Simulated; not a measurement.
In2O3: single-point calculation

System: In2O3 (R-3c, 10 atoms in the cell).
Method: DFT PBE, scalar-relativistic, plane waves, PAW, no spin polarisation.

The structure derives from an entry of the Crystallography Open Database. Figures and captions count atoms from 1; the log counts them from 0 in places.

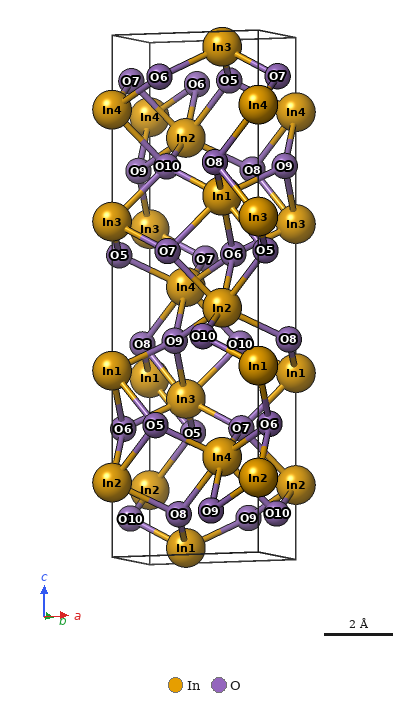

Figure 1. The structure as given in the input (ball-and-stick view of the cell 3 times as large as that of the calculation, set on its symmetry axes, seen at an oblique angle; atoms are numbered from 1 in the order of the input).

## Key numbers

```tsv
quantity	value
outcome	converged
space group (tolerance 0.01 Å)	R-3c (167)
electrons treated	88
free energy	−25795.7630 eV
Fermi energy	6.858 eV
gap on the k-point mesh	0.25 eV
pressure	−13.24 GPa
largest force (length of the vector)	0.205 eV/Å
hardware	2 threads of Intel Xeon @ 2.90GHz (Ice Lake), 32 GiB of memory available, shared host
wall time	13 s (CPU time 25 s)
peak memory	0.66 GiB
```

The cell is under a tension of 13.2 GPa at this level, so it is not at its equilibrium volume.

## Input
```yaml
crystal:
  lattice:
    - [2.88045, 1.6630285829, 5.1643666667]
    - [-2.88045, 1.6630285829, 5.1643666667]
    - [0.0, -3.3260571658, 5.1643666667]
  atoms:
    - { symbol: In, position: [0.357202137, 0.357202137, 0.357202137] }
    - { symbol: In, position: [0.142797863, 0.142797863, 0.142797863] }
    - { symbol: In, position: [0.642797863, 0.642797863, 0.642797863] }
    - { symbol: In, position: [0.857202137, 0.857202137, 0.857202137] }
    - { symbol: O, position: [0.5465056545, 0.9534943455, 0.25] }
    - { symbol: O, position: [0.25, 0.5465056545, 0.9534943455] }
    - { symbol: O, position: [0.9534943455, 0.25, 0.5465056545] }
    - { symbol: O, position: [0.4534943455, 0.0465056545, 0.75] }
    - { symbol: O, position: [0.75, 0.4534943455, 0.0465056545] }
    - { symbol: O, position: [0.0465056545, 0.75, 0.4534943455] }
basis:
  ecutwfc: 520.0
kpoints:
  mp_grid: { grid: [6, 6, 6] }
hamiltonian:
  xc: pbe
scf:
  occupations: { method: gaussian, width: 0.05 }
output:
  forces: true
  stress: true
  eigenvalues: true
  write_density: true
  write_potential: true
  elf: true
  volumetric_format: npy
```

Launched with:
```bash
dft run input.yaml --threads 2 --pin off --max-ram 4096MiB --backend cpu --events-out ev --progress --plain --runs-dir out
```

## Log
```
Engine: dft, x86_64-unknown-linux-gnu
Pseudopotentials: kind: paw
Pseudopotential: In, paw, valence charge 13, recommended cutoff 420 eV (normal), In.paw
Pseudopotential: O, paw, valence charge 6, recommended cutoff 420 eV (normal), O.paw
Functional definition: PBE
  parameter kappa = 0.804
  parameter beta = 0.06672455060314922
  exchange = pbe_x(kappa = kappa, mu = beta*pi^2/3)
  correlation = pbe_c(beta = beta)
Crystal: 10 atoms, lattice volume = 148.432 Å³
Basis set: ecut = 520 eV, 4009 PW (Γ), exchange–correlation on 96×96×96 points (8 copies of the dense FFT grid, shifted against one another)
Bands: 54, of which v1, the nominal top of the filled ones, is band 44 counted from 1 (43 counted from 0)
Symmetry: 12 space group operations
Space group: R-3c (ITA 167), of the structure as read, at distance tolerance 5.3e-5 Å
k-points: 32 of 216
Non-local potential: In, projectors of the file, l = 0: 2, l = 1: 2, l = 2: 2, l = 3: 2
Non-local potential: O, projectors of the file, l = 0: 2, l = 1: 2, l = 2: 1
PAW form: soft (Blöchl's): semilocal exchange-correlation on the pseudo side does not see the compensation charge
PAW one-centre angular grid: In, 590 points (default); XC on 64 Gauss nodes
PAW one-centre angular grid: O, 110 points (default); XC on 64 Gauss nodes
Initial density: superposition of atomic densities (neutral atoms: chi_scale 0, normalization atom), corrected by the library's trained network
Initial wavefunctions: pseudopotential atomic-orbital guess
Functional: x = pbe(κ = 0.804, μ = 0.2195149727645171), c = pbe(β = 0.06672455060314922)
SCF iter   1: F=—  HF=-25795.761247 eV  |F-HF|=—  |Δ(HF+E_count)|=         —  Δρ=1.71e-3  dr2=2.62e-3  ethr=1.77e-3  ⟨swp⟩=6.0  Hψ=6480  notcnv=0  defer=4
preconditioner: auto → Resta (q_TF=auto, 2.501 Å⁻¹)  ε∞=4.5  [insulator: Δε(μ)=0.232 eV  Ē_g=15.222 eV  σ=0.050 eV  W_gap=1.00  n_scr=46 (ndim 8)  ℏωp=28.6 eV  f_vac=0.038  D(μ)=0.00/eV (n_scr^D=0)  ε∞_Penn≈4.5]
SCF iter   2: F=—  HF=-25795.762623 eV  |F-HF|=—  |Δ(HF+E_count)|=   1.38e-3  Δρ=7.35e-4  dr2=2.23e-4  ethr=2.97e-6  ⟨swp⟩=2.0  Hψ=3429  notcnv=0  defer=56
SCF iter   3: F=—  HF=-25795.762854 eV  |F-HF|=—  |Δ(HF+E_count)|=   2.31e-4  Δρ=3.57e-4  dr2=7.25e-5  ethr=2.54e-7  ⟨swp⟩=2.0  Hψ=2126  notcnv=0  defer=56
SCF iter   4: F=—  HF=-25795.762970 eV  |F-HF|=—  |Δ(HF+E_count)|=   1.16e-4  Δρ=4.63e-5  dr2=2.78e-6  ethr=8.24e-8  ⟨swp⟩=2.0  Hψ=2149  notcnv=0  defer=56
SCF iter   5: F=—  HF=-25795.762971 eV  |F-HF|=—  |Δ(HF+E_count)|=   1.56e-6  Δρ=1.06e-5  dr2=2.09e-7  ethr=3.16e-9  ⟨swp⟩=2.0  Hψ=2098  notcnv=0  defer=56
SCF iter   6: F=-25795.762971 eV  HF=-25795.762971 eV  |F-HF|=2.16e-8  |Δ(HF+E_count)|=   1.07e-7  Δρ=2.77e-6  dr2=1.52e-8  ethr=1.14e-10  ⟨swp⟩=13.2  Hψ=12536  notcnv=0
SCF 1 converged in 6 iterations: F = -25795.762971 eV  dr2 = 1.52e-8
  greatest PAW one-centre occupation: 0.989 electrons in one spin orbital (limit 2), on the In atom at site 3 (counted from 0), in its partial waves of l = 2
SCF converged after 6 iterations
Free energy (F): -25795.762971 eV
Harris-Foulkes:  -25795.762971 eV  (|F-HF|=2.16e-8)
Internal energy: -25795.762970 eV  (E = F + TS)
E sigma→0 (E₀):  -25795.762970 eV
Entropy (-TS):   -0.000001 eV (-0.000 meV/atom)
Fermi energy:    6.858074 eV
--- Per-component energies (eV) ---
  E_band       = -153.489851
  E_kinetic    = 2005.577038
  E_local      = -6402.216152  (includes V_loc(G=0)·N_el)
  E_nonlocal   = 1769.640756
  E_hartree    = 2437.853296
  E_xc         = -1290.169297
  E_vxc        = -945.321620  (∫ρ·V_xc dr)
  E_paw        = -17586.711007  (= ΣΔE_a)
  E_vpaw       = -1456.883085  (= ΣTr[D̂ρ^β])
  E_aug_tail   = 0.004519  (compensation charges beyond the density's cutoff)
  E_ewald      = -6729.742124
  E_smearing   = -0.000001  (= −TS)
  E_closure    = 0.000000  (closes the sum)
  Σ components = -25795.762971   (vs F -25795.762971, Δ=0.00e0)
--- Forces (eV/Å), atoms counted from 1 ---
  atom   1  In    -0.00000000    -0.00000000    -0.20450489
  atom   2  In    -0.00000000    -0.00000000     0.20450489
  atom   3  In     0.00000000    -0.00000000     0.20450489
  atom   4  In     0.00000000    -0.00000000    -0.20450489
  atom   5  O      0.01684336     0.00000000    -0.00000000
  atom   6  O     -0.00842168     0.01458678     0.00000000
  atom   7  O     -0.00842168    -0.01458678    -0.00000000
  atom   8  O     -0.01684336     0.00000000     0.00000000
  atom   9  O      0.00842168    -0.01458678    -0.00000000
  atom  10  O      0.00842168     0.01458678     0.00000000
  max |Σ_I F_I| component: 1.11e-16 eV/Å
--- Stress (GPa, compression-positive) ---
      -13.177645       0.000000       0.000000
        0.000000     -13.177645      -0.000000
        0.000000      -0.000000     -13.360998
  P = ⅓ Tr σ = -13.2388 GPa (-132.388 kbar)
--- Band table (eV; the first three rows and the last of 32) ---
  k-point 0: bands = ["-10.0063", "-9.4001", "-9.4001", "-9.2433", "-9.2433", "-9.1995", "-5.7284", "-5.7284", "-5.6506", "-5.6374", "-5.6374", "-5.5598", "-5.5465", "-5.5465", "-5.5277", "-5.5277", "-5.5026", "-5.5026", "-5.4329", "-5.4329", "-5.4329", "-5.4197", "-5.2036", "-5.2036", "-4.7170", "-4.7170", "1.6193", "2.1081", "3.3574", "3.3574", "3.9937", "4.0173", "4.5718", "4.5718", "4.8137", "6.0352", "6.0352", "6.3135", "6.4298", "6.4298", "6.5261", "6.5261", "6.5987", "6.5987", "6.9726", "11.4655", "11.5889", "12.8363", "14.5588", "14.7111", "14.7111", "15.4981", "15.7021", "15.7021"]
  k-point 1: bands = ["-9.9525", "-9.3923", "-9.3893", "-9.2947", "-9.2547", "-9.2123", "-5.7169", "-5.7099", "-5.6618", "-5.6400", "-5.6270", "-5.5721", "-5.5447", "-5.5443", "-5.5335", "-5.5237", "-5.5058", "-5.4993", "-5.4470", "-5.4346", "-5.4308", "-5.3591", "-5.2243", "-5.1938", "-4.7893", "-4.7409", "1.7263", "2.0963", "2.9836", "3.6573", "3.8259", "4.4288", "4.5159", "4.8820", "5.1506", "5.2337", "5.9876", "6.0322", "6.2636", "6.2660", "6.4192", "6.4587", "6.5839", "6.6695", "7.9953", "11.4831", "11.6353", "12.5830", "13.7930", "14.6283", "15.1492", "15.2900", "15.9296", "16.0565"]
  k-point 2: bands = ["-9.8077", "-9.4304", "-9.3671", "-9.3576", "-9.2861", "-9.2530", "-5.7053", "-5.6878", "-5.6442", "-5.6334", "-5.6154", "-5.5848", "-5.5612", "-5.5515", "-5.5357", "-5.5315", "-5.4927", "-5.4810", "-5.4693", "-5.4322", "-5.4262", "-5.3004", "-5.2054", "-5.1605", "-4.9397", "-4.8288", "2.0024", "2.2461", "2.5400", "3.6023", "4.1949", "4.3224", "4.5742", "5.0164", "5.3894", "5.4666", "5.6626", "5.7543", "6.1073", "6.1082", "6.2033", "6.2588", "6.6096", "6.7084", "9.3069", "11.3344", "11.5012", "11.9044", "13.7669", "14.3455", "14.9785", "15.6532", "15.8647", "16.0179"]
  k-point 31: bands = ["-9.6205", "-9.6205", "-9.3236", "-9.3236", "-9.3236", "-9.3236", "-5.6722", "-5.6722", "-5.6608", "-5.6608", "-5.6608", "-5.6608", "-5.5620", "-5.5620", "-5.5620", "-5.5620", "-5.4414", "-5.4414", "-5.4414", "-5.4414", "-5.3719", "-5.3719", "-5.0022", "-5.0022", "-5.0022", "-5.0022", "2.3422", "2.3422", "3.3562", "3.3562", "4.2534", "4.2534", "4.2534", "4.2534", "5.1196", "5.1196", "5.8165", "5.8165", "5.8165", "5.8165", "6.5601", "6.5601", "6.5601", "6.5601", "10.0791", "10.0791", "12.3844", "12.3844", "14.2852", "14.2852", "15.4416", "15.4416", "15.4416", "15.4416"]
```

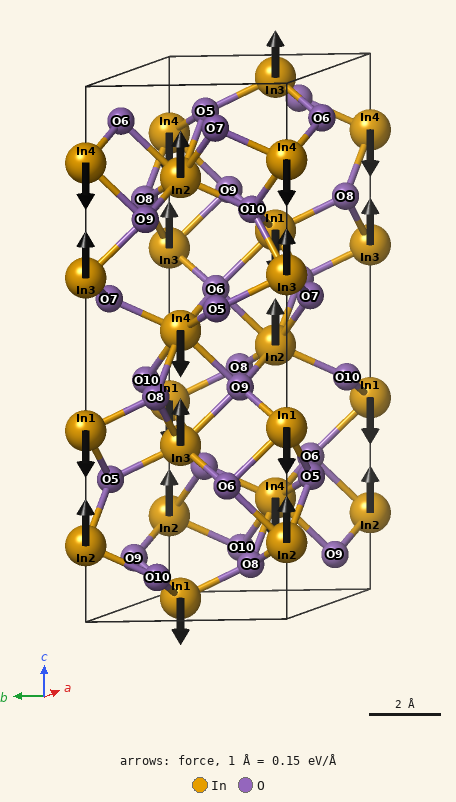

Figure 2. Forces on the atoms as black arrows (ball-and-stick view of the cell 3 times as large as that of the calculation, set on its symmetry axes, seen at an oblique angle; atoms are numbered from 1 in the order of the input). The largest act on all 4 In atoms (0.20 eV/Å). The geometry is not a stationary point of this energy.

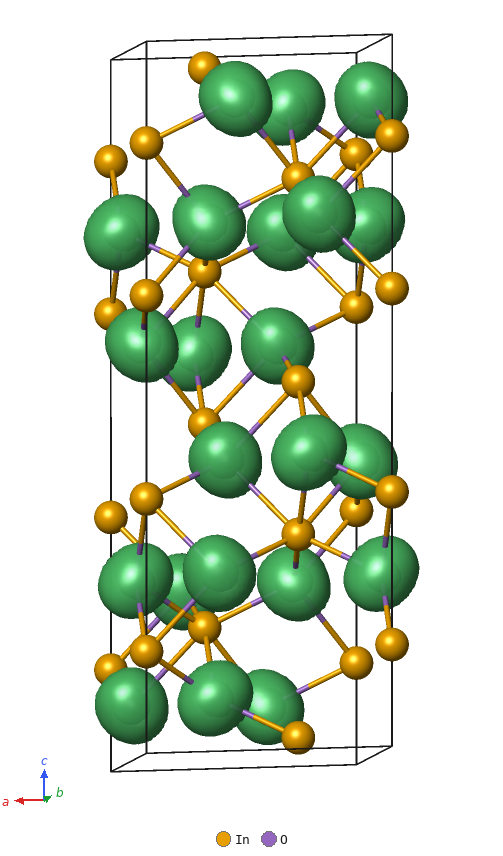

Figure 3. Isosurface of the ELF at 0.75 (green), seen at an oblique angle. Core shells and regions of very low density are left out. Sticks mark near contacts. The outline is the cell set on symmetry axes. Profiles from the grid: In–O (2.23 Å): the ELF is about 0.15 at the midpoint. In a PAW calculation such maps are meaningful between the atoms, not at the nuclei.

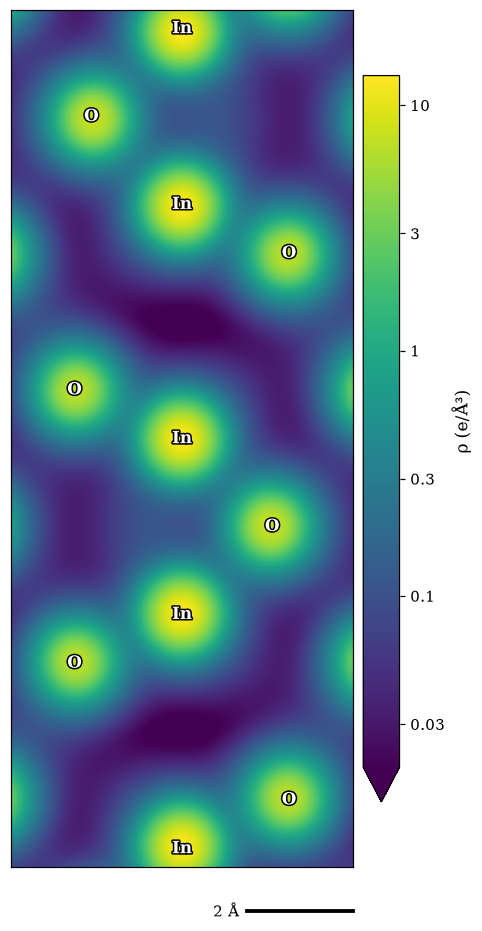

Figure 4. Valence electron density on the (010) plane of the conventional cell. The section cuts through In and O sites. In–O (2.23 Å): ρ at the midpoint is about 0.45 e/Å³. In–O (2.38 Å): the density is about 0.33 e/Å³ at the midpoint. Away from the nuclei the density in this plane falls to 0.01 e/Å³ at its lowest.
